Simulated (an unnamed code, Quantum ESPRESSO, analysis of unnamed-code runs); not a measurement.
## AlN (P6_3mc): cell and dielectric tensors by ph.x

Aim: the relaxed cell of AlN (P6_3mc) and its electronic and static dielectric tensors, which screen a charged defect from its periodic copies.

Calculated with Quantum ESPRESSO 7.5; Quantum ESPRESSO plane-wave DFT, PBEsol, GBRV 1.5 PBEsol potentials.

## 1. The starting structure

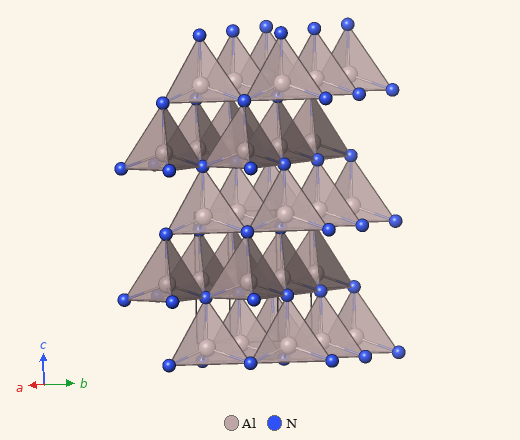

The starting structure, seen slightly off an axis (aluminium light grey, nitrogen blue). 3×2×2 cells are drawn. Some periodic images of atoms are drawn too.

## 2. Relaxing cell and atoms

Linear response needs a structure at rest, so cell and atoms are relaxed first, and a last SCF run takes the basis of the final cell.

File pw.in:

```
&CONTROL
  calculation = 'vc-relax'
  prefix = 'pwscf'
  outdir = './tmp'
  pseudo_dir = './pseudo'
  tprnfor = .true.
  tstress = .true.
  disk_io = 'low'
  nstep = 70
  forc_conv_thr = 0.00019
  etot_conv_thr = 0.0001
/
&SYSTEM
  ibrav = 0
  nat = 4
  ntyp = 2
  ecutwfc = 40
  ecutrho = 324
  nbnd = 12
  occupations = 'fixed'
/
&ELECTRONS
  conv_thr = 4d-09
  electron_maxstep = 100
  mixing_beta = 0.5
/
&IONS
  ion_dynamics = 'bfgs'
/
&CELL
  press_conv_thr = 0.3
/
ATOMIC_SPECIES
Al    26.9815 al_pbesol_v1.uspp.F.UPF
N     14.0070 n_pbesol_v1.2.uspp.F.UPF
CELL_PARAMETERS angstrom
   3.1285881000    0.0000000000    0.0000000000
  -1.5642941000    2.7094368000    0.0000000000
   0.0000000000    0.0000000000    5.0169550000
ATOMIC_POSITIONS crystal
Al     0.6666666700    0.3333333300    0.4992870000
Al     0.3333333300    0.6666666700    0.9992870000
N      0.6666666700    0.3333333300    0.8807130000
N      0.3333333300    0.6666666700    0.3807130000
K_POINTS automatic
10 10 5 0 0 0
```

Command:

```bash
OMP_NUM_THREADS=1 mpirun -n 4 pw.x -nk 4 -in pw.in > pw.out
```

Log:

```text
[shortened: banners, details of potentials and solvers, and blank lines are left out]
     Message from routine setup:
     using ibrav=0 with symmetry is DISCOURAGED, use correct ibrav instead
     K-points division:     npool     =       4
     G-vector sticks info
     bravais-lattice index     =            0
     lattice parameter (alat)  =       5.9122  a.u.
     unit-cell volume          =     286.9883 (a.u.)^3
     number of atoms/cell      =            4
     number of atomic types    =            2
     number of electrons       =        16.00
     number of Kohn-Sham states=           12
     kinetic-energy cutoff     =      40.0000  Ry
     charge density cutoff     =     324.0000  Ry
     scf convergence threshold =      4.0E-09
     mixing beta               =       0.5000
     number of iterations used =            8  plain     mixing
     energy convergence thresh.=      1.0E-04
     force convergence thresh. =      1.9E-04
     press convergence thresh. =      3.0E-01
     Exchange-correlation= SLA  PW   PSX  PSC
                           (   1   4  10   8   0   0   0)
     nstep                     =           70
     crystal axes: (cart. coord. in units of alat)
               a(1) = (   1.000000   0.000000   0.000000 )
               a(2) = (  -0.500000   0.866025   0.000000 )
               a(3) = (   0.000000   0.000000   1.603584 )
     PseudoPot. # 1 for Al read from file:
     al_pbesol_v1.uspp.F.UPF
     Pseudo is Ultrasoft + core correction, Zval =  3.0
[...]
PseudoPot. # 2 for N  read from file:
     n_pbesol_v1.2.uspp.F.UPF
     Pseudo is Ultrasoft + core correction, Zval =  5.0
     atomic species   valence    mass     pseudopotential
     Al                3.00    26.98150     Al( 1.00)
     N                 5.00    14.00700     N ( 1.00)
     12 Sym. Ops. (no inversion) found ( 6 have fractional translation)
     site n.     atom                  positions (alat units)
         1        Al     tau(   1) = (   0.5000000   0.2886751   0.8006488  )
         2        Al     tau(   2) = (  -0.0000000   0.5773503   1.6024410  )
[...]
number of k points=    42
                       cart. coord. in units 2pi/alat
        k(    1) = (   0.0000000   0.0000000   0.0000000), wk =   0.0040000
        k(    2) = (   0.0000000   0.0000000   0.1247206), wk =   0.0080000
[...]
Dense  grid:    28159 G-vectors     FFT dimensions: (  36,  36,  60)
     Smooth grid:     9825 G-vectors     FFT dimensions: (  24,  24,  40)
     starting charge      15.9953, renormalised to      16.0000
     Self-consistent Calculation
     iteration #  1     ecut=    40.00 Ry     beta= 0.50
     total energy              =     -53.60061170 Ry
     estimated scf accuracy    <       1.13613721 Ry
     iteration #  2     ecut=    40.00 Ry     beta= 0.50
[...]
total energy              =     -53.94244420 Ry
     estimated scf accuracy    <       0.00000004 Ry
     iteration # 10     ecut=    40.00 Ry     beta= 0.50
[...]
k = 0.0000 0.0000 0.0000 (  1225 PWs)   bands (ev):
    -8.2580  -6.1090   0.8185   5.9851   5.9851   6.6490   6.6490   6.8453
    10.8052  13.2267  17.1833  17.7086
          k = 0.0000 0.0000 0.1247 (  1207 PWs)   bands (ev):
    -8.1064  -6.4025   1.3489   6.0036   6.0453   6.0453   6.5825   6.5825
    11.4876  13.3158  16.9395  17.6763
     [... the bands of further k-points are left out ...]
     highest occupied, lowest unoccupied level (ev):     6.8453   10.8052
!    total energy              =     -53.94244420 Ry
     estimated scf accuracy    <          2.5E-09 Ry
[...]
convergence has been achieved in  10 iterations
     Forces acting on atoms (cartesian axes, Ry/au):
     atom    1 type  1   force =     0.00000000   -0.00000000   -0.00007189
     atom    2 type  1   force =     0.00000000    0.00000000   -0.00007189
[...]
-0.00000000  -0.00019033  -0.00000000           -0.00      -28.00       -0.00
[...]
number of scf cycles    =   1
     number of bfgs steps    =   0
     enthalpy           new  =     -53.9424442016 Ry
     new trust radius        =       0.0165373940 bohr
[...]
new unit-cell volume =    282.87628 a.u.^3 (    41.91794 Ang^3 )
[...]
CELL_PARAMETERS (angstrom)
   3.113701863  -0.000000000  -0.000000000
  -1.556850982   2.696544941  -0.000000000
[...]
ATOMIC_POSITIONS (crystal)
Al               0.6666666700        0.3333333300        0.4992794176
Al               0.3333333300        0.6666666700        0.9992794176
[...]
Self-consistent Calculation
[...]
k = 0.0000 0.0000 0.0000 (  1225 PWs)   bands (ev):
[...]
k = 0.0000 0.0000 0.1254 (  1207 PWs)   bands (ev):
[...]
[... the bands of further k-points are left out ...]
     highest occupied, lowest unoccupied level (ev):     6.9986   11.0794
!    total energy              =     -53.94283963 Ry
[...]
convergence has been achieved in   4 iterations
     Forces acting on atoms (cartesian axes, Ry/au):
[...]
Total force =     0.000623     Total SCF correction =     0.000000
          total   stress  (Ry/bohr**3)                   (kbar)     P=        0.05
[...]
number of scf cycles    =   3
     number of bfgs steps    =   2
     enthalpy           old  =     -53.9428384566 Ry
     enthalpy           new  =     -53.9428396340 Ry
     CASE: enthalpy          _new < enthalpy          _old
     new trust radius        =       0.0007727616 bohr
[...]
new unit-cell volume =    282.92255 a.u.^3 (    41.92480 Ang^3 )
[...]
CELL_PARAMETERS (angstrom)
[...]
ATOMIC_POSITIONS (crystal)
[...]
Self-consistent Calculation
[...]
k = 0.0000 0.0000 0.0000 (  1225 PWs)   bands (ev):
[...]
k =-0.0000-0.0000 0.1254 (  1207 PWs)   bands (ev):
[...]
[... the bands of further k-points are left out ...]
     highest occupied, lowest unoccupied level (ev):     7.0052   11.0804
!    total energy              =     -53.94284095 Ry
[...]
convergence has been achieved in   4 iterations
     Forces acting on atoms (cartesian axes, Ry/au):
[...]
Total force =     0.000068     Total SCF correction =     0.000006
          total   stress  (Ry/bohr**3)                   (kbar)     P=       -0.05
[...]
bfgs converged in   5 scf cycles and   4 bfgs steps
[...]
End of BFGS Geometry Optimization
     Final enthalpy           =     -53.9428409458 Ry
[...]
new unit-cell volume =    282.90881 a.u.^3 (    41.92276 Ang^3 )
[...]
CELL_PARAMETERS (angstrom)
[...]
ATOMIC_POSITIONS (crystal)
[...]
Self-consistent Calculation
[...]
c_bands:  1 eigenvalues not converged
[...]
End of self-consistent calculation
          k = 0.0000 0.0000 0.0000 (  1213 PWs)   bands (ev):
    -8.1960  -5.9965   0.9077   6.1215   6.1215   6.7930   6.7930   7.0051
    11.0804  13.4878  17.4573  17.9484
          k =-0.0000-0.0000 0.1254 (  1189 PWs)   bands (ev):
    -8.0415  -6.2988   1.4492   6.1628   6.1825   6.1825   6.7257   6.7257
    11.7579  13.5793  17.2106  17.9137
     [... the bands of further k-points are left out ...]
     highest occupied, lowest unoccupied level (ev):     7.0051   11.0804
!    total energy              =     -53.94282881 Ry
[...]
The total energy is the sum of the following terms:
     one-electron contribution =      -2.18982018 Ry
     hartree contribution      =      11.26944307 Ry
     xc contribution           =     -19.57685242 Ry
     ewald contribution        =     -43.44559927 Ry
     convergence has been achieved in  12 iterations
     Forces acting on atoms (cartesian axes, Ry/au):
     atom    1 type  1   force =     0.00000000   -0.00000000   -0.00003371
     atom    2 type  1   force =     0.00000000    0.00000000   -0.00003371
[...]
Total force =     0.000067     Total SCF correction =     0.000000
          total   stress  (Ry/bohr**3)                   (kbar)     P=       -0.20
  -0.00000167  -0.00000000  -0.00000000           -0.25       -0.00       -0.00
  -0.00000000  -0.00000167  -0.00000000           -0.00       -0.25       -0.00
[...]
JOB DONE.
```

Elapsed: 9.5 s, on 4 MPI ranks of Intel Xeon 6975P-C (Granite Rapids), shared host; peak memory 0.3 GiB; 37 s of CPU time.

The volume goes from 42.53 to 41.92 Å³, a change of -1.4 %.

## 3. Response to a field and to displacements

After an SCF run on the relaxed cell, ph.x solves the response to a uniform field (electronic tensor, Born charges) and to each displacement at the zone centre; dynmat.x imposes the sum rule and adds the polar modes' share, which gives the static tensor.

File pw.in:

```
&CONTROL
  calculation = 'scf'
  prefix = 'pwscf'
  outdir = './tmp'
  pseudo_dir = './pseudo'
  tprnfor = .true.
  disk_io = 'low'
/
&SYSTEM
  ibrav = 0
  nat = 4
  ntyp = 2
  ecutwfc = 40
  ecutrho = 324
  nbnd = 12
  occupations = 'fixed'
/
&ELECTRONS
  conv_thr = 4d-09
  electron_maxstep = 100
  mixing_beta = 0.5
/
ATOMIC_SPECIES
Al    26.9815 al_pbesol_v1.uspp.F.UPF
N     14.0070 n_pbesol_v1.2.uspp.F.UPF
CELL_PARAMETERS angstrom
   3.1149889868   -0.0000000003    0.0000000000
  -1.5574945434    2.6976596228    0.0000000000
   0.0000000000    0.0000000000    4.9889162012
ATOMIC_POSITIONS crystal
Al     0.6666666700    0.3333333300    0.4991215299
Al     0.3333333300    0.6666666700    0.9991215299
N      0.6666666700    0.3333333300    0.8808784701
N      0.3333333300    0.6666666700    0.3808784701
K_POINTS automatic
8 8 6 0 0 0
```

File ph.in:

```
dielectric tensors
&INPUTPH
  prefix = 'pwscf'
  outdir = './tmp'
  tr2_ph = 1d-15
  epsil = .true.
  trans = .true.
  fildyn = 'dyn'
  alpha_mix(1) = 0.5
/
0.0 0.0 0.0
```

File dynmat.in:

```
&INPUT
  fildyn = 'dyn'
  asr = 'crystal'
  lperm = .true.
/
```

Command:

```bash
OMP_NUM_THREADS=1 mpirun -n 4 pw.x -nk 4 -in pw.in > pw.out
OMP_NUM_THREADS=1 mpirun -n 4 ph.x -nk 4 -in ph.in > ph.out
OMP_NUM_THREADS=1 dynmat.x -in dynmat.in > dynmat.out
```

Log:

```text
[shortened: banners, details of potentials and solvers, and blank lines are left out]
[banner, memory and clock lines left out]
     ./tmp/pwscf.save/
     IMPORTANT: XC functional enforced from input :
     Exchange-correlation= PBESOL
                           (   1   4  10   8   0   0   0)
     Any further DFT definition will be discarded
     Please, verify this is what you really want
     G-vector sticks info
     Number and degeneracy of irreps per q-point
       N         xq(1)         xq(2)         xq(3)   N irreps
       1   0.000000000   0.000000000   0.000000000       8
        1   1   1   1   2   2   2   2
     Calculation of q =    0.0000000   0.0000000   0.0000000
     dielectric tensors
     bravais-lattice index     =            0
     lattice parameter (alat)  =       5.8865  a.u.
     unit-cell volume          =     282.9088 (a.u.)^3
     number of atoms/cell      =            4
     number of atomic types    =            2
     kinetic-energy cut-off    =      40.0000  Ry
     charge density cut-off    =     324.0000  Ry
     convergence threshold     =      1.0E-15
     beta                      =       0.5000
     number of iterations used =            4
     Exchange-correlation= PBESOL
                           (   1   4  10   8   0   0   0)
     crystal axes: (cart. coord. in units of alat)
               a(1) = (  1.0000 -0.0000  0.0000 )
               a(2) = ( -0.5000  0.8660  0.0000 )
               a(3) = (  0.0000  0.0000  1.6016 )
     Atoms inside the unit cell:
     site n.  atom      mass           positions (alat units)
        1  Al     26.9815   tau(    1) = (    0.50000    0.28868    0.79939  )
        2  Al     26.9815   tau(    2) = (   -0.00000    0.57735    1.60018  )
        3  N      14.0070   tau(    3) = (    0.50000    0.28868    1.41080  )
        4  N      14.0070   tau(    4) = (   -0.00000    0.57735    0.61001  )
     Computing dynamical matrix for
                    q = (   0.0000000   0.0000000   0.0000000 )
     13 Sym.Ops. (with q -> -q+G )
     G cutoff =  284.3780  (  27799 G-vectors)     FFT grid: ( 36, 36, 60)
     G cutoff =  140.4336  (   9655 G-vectors)  smooth grid: ( 24, 24, 40)
     number of k points=    40
                       cart. coord. in units 2pi/alat
        k(    1) = (   0.0000000   0.0000000   0.0000000), wk =   0.0052083
[... left out ...]
     PseudoPot. # 1 for Al read from file:
     al_pbesol_v1.uspp.F.UPF
     Pseudo is Ultrasoft + core correction, Zval =  3.0
[...]
PseudoPot. # 2 for N  read from file:
     n_pbesol_v1.2.uspp.F.UPF
     Pseudo is Ultrasoft + core correction, Zval =  5.0
     Mode symmetry, C_6v (6mm)  point group:
     Electric field:
     Dielectric constant
     Born effective charges as d Force / d E
     Atomic displacements:
     There are    8 irreducible representations
     Representation     1      1 modes -  To be done
     Representation     2      1 modes -  To be done
     Representation     3      1 modes -  To be done
     Representation     4      1 modes -  To be done
     Representation     5      2 modes -  To be done
     Representation     6      2 modes -  To be done
[... left out ...]
      Ex  (        2.52732       -0.00000        0.00000 )
      Ey  (       -0.00000        2.52732       -0.00000 )
      Ez  (        0.00000       -0.00000        2.68883 )
           atom    2  Al    Mean Z*:        2.58116
      Ex  (        2.52732       -0.00000        0.00000 )
      Ey  (       -0.00000        2.52732        0.00000 )
      Ez  (       -0.00000       -0.00000        2.68883 )
           atom    3  N     Mean Z*:       -2.57939
      Ex  (       -2.52618       -0.00000        0.00000 )
      Ey  (       -0.00000       -2.52618        0.00000 )
      Ez  (        0.00000        0.00000       -2.68580 )
           atom    4  N     Mean Z*:       -2.57939
      Ex  (       -2.52618       -0.00000        0.00000 )
      Ey  (       -0.00000       -2.52618        0.00000 )
      Ez  (       -0.00000       -0.00000       -2.68580 )
          Effective charges Sum: Mean:        0.00353
              0.00227       -0.00000        0.00000
[... left out ...]
          Effective charges (d Force / dE) in cartesian axis with asr applied:
           atom    1  Al    Mean Z*:        2.58027
      E*x (        2.52675        0.00000       -0.00000 )
      E*y (        0.00000        2.52675       -0.00000 )
      E*z (       -0.00000       -0.00000        2.68732 )
           atom    2  Al    Mean Z*:        2.58027
      E*x (        2.52675        0.00000       -0.00000 )
      E*y (        0.00000        2.52675       -0.00000 )
      E*z (       -0.00000        0.00000        2.68732 )
           atom    3  N     Mean Z*:       -2.58027
      E*x (       -2.52675       -0.00000        0.00000 )
      E*y (       -0.00000       -2.52675        0.00000 )
      E*z (        0.00000        0.00000       -2.68732 )
           atom    4  N     Mean Z*:       -2.58027
      E*x (       -2.52675       -0.00000       -0.00000 )
      E*y (       -0.00000       -2.52675        0.00000 )
      E*z (       -0.00000       -0.00000       -2.68732 )
     Representation #   1 mode #   1
     Self-consistent Calculation
[... left out ...]
     Self-consistent Calculation
[... left out ...]
     Self-consistent Calculation
[... left out ...]
          Dielectric constant in cartesian axis
          (       4.512086649       0.000000065       0.000000000 )
          (       0.000000065       4.512086577      -0.000000000 )
          (      -0.000000000      -0.000000000       4.732727790 )
[... left out ...]
     freq (    1) =      -0.227733 [THz] =      -7.596365 [cm-1]
     freq (    2) =      -0.227733 [THz] =      -7.596365 [cm-1]
     freq (    3) =       0.115227 [THz] =       3.843573 [cm-1]
     freq (    4) =       7.029463 [THz] =     234.477642 [cm-1]
     freq (    5) =       7.029463 [THz] =     234.477647 [cm-1]
     freq (    6) =      16.286427 [THz] =     543.256728 [cm-1]
     freq (    7) =      18.258814 [THz] =     609.048471 [cm-1]
     freq (    8) =      19.593342 [THz] =     653.563553 [cm-1]
     freq (    9) =      19.593343 [THz] =     653.563566 [cm-1]
     freq (   10) =      19.931613 [THz] =     664.847060 [cm-1]
     freq (   11) =      19.931614 [THz] =     664.847074 [cm-1]
     freq (   12) =      21.420736 [THz] =     714.518834 [cm-1]
[... left out ...]
     freq (   1-   2) =         -7.6  [cm-1]   --> E_1             I+R
     freq (   3-   3) =          3.8  [cm-1]   --> A_1             I+R
     freq (   4-   5) =        234.5  [cm-1]   --> E_2             R
     freq (   6-   6) =        543.3  [cm-1]   --> B_1
     freq (   7-   7) =        609.0  [cm-1]   --> A_1             I+R
     freq (   8-   9) =        653.6  [cm-1]   --> E_2             R
     freq (  10-  11) =        664.8  [cm-1]   --> E_1             I+R
     freq (  12-  12) =        714.5  [cm-1]   --> B_1
```

Run time: 41 s. Hardware: 4 MPI ranks; peak memory 0.38 GiB.

dynmat.x ends with

```
# mode   [cm-1]    [THz]      IR
    1     -0.00   -0.0000    0.0000
    2      0.00    0.0000    0.0000
    3      0.00    0.0000    0.0000
    4    234.48    7.0295    0.0000
    5    234.48    7.0295    0.0000
    6    543.26   16.2864    0.0000
    7    609.08   18.2598   36.1399
    8    653.56   19.5933    0.0000
    9    653.56   19.5933    0.0000
   10    664.88   19.9327   31.9502
   11    664.88   19.9327   31.9502
   12    714.52   21.4207    0.0000

Electronic dielectric permittivity tensor (relative, adimensional)
         4.512087    0.000000   -0.000000
         0.000000    4.512087   -0.000000
         0.000000   -0.000000    4.732728

 ... with zone-center polar mode contributions
         8.189040    0.000000   -0.000000
         0.000000    8.189040    0.000000
        -0.000000    0.000000    9.688846
```

Electronic dielectric tensor:

```
4.51 0.00 0.00
0.00 4.51 0.00
0.00 0.00 4.73
```

Static dielectric tensor:

```
8.19 0.00 0.00
0.00 8.19 0.00
0.00 0.00 9.69
```

Optical modes at the zone centre without the long-range field (cm⁻¹): 234, 234, 543, 609, 654, 654, 665, 665, 715.

## 4. What came out

```json
{"electronic dielectric constant, mean": "4.59", "static dielectric constant, mean": "8.69", "lowest optical mode": "234 cm⁻¹", "highest optical mode without the long-range field": "715 cm⁻¹"}
```

What this shows: The electrons alone screen by 4.59 on average and the ions raise this to 8.69, so the ions give 47 % of the static constant. The static tensor is anisotropic, from 8.19 to 9.69. All optical modes are real, so the cell is stable against zone-centre distortions; other wavevectors weren't tested. A semilocal functional tends to give too large an electronic constant, the mesh wasn't converged for it, and all is harmonic and at 0 K.

[Logs are printed without paths, hosts, clocks, repeated set-up lines and the standing remarks that a program may print on its own settings, such as how far it seeks lower states.]

[Hosts, paths, dates, database ids (printed as entryN), source tags and the programs' standing remarks are cut or masked in the printed files.]
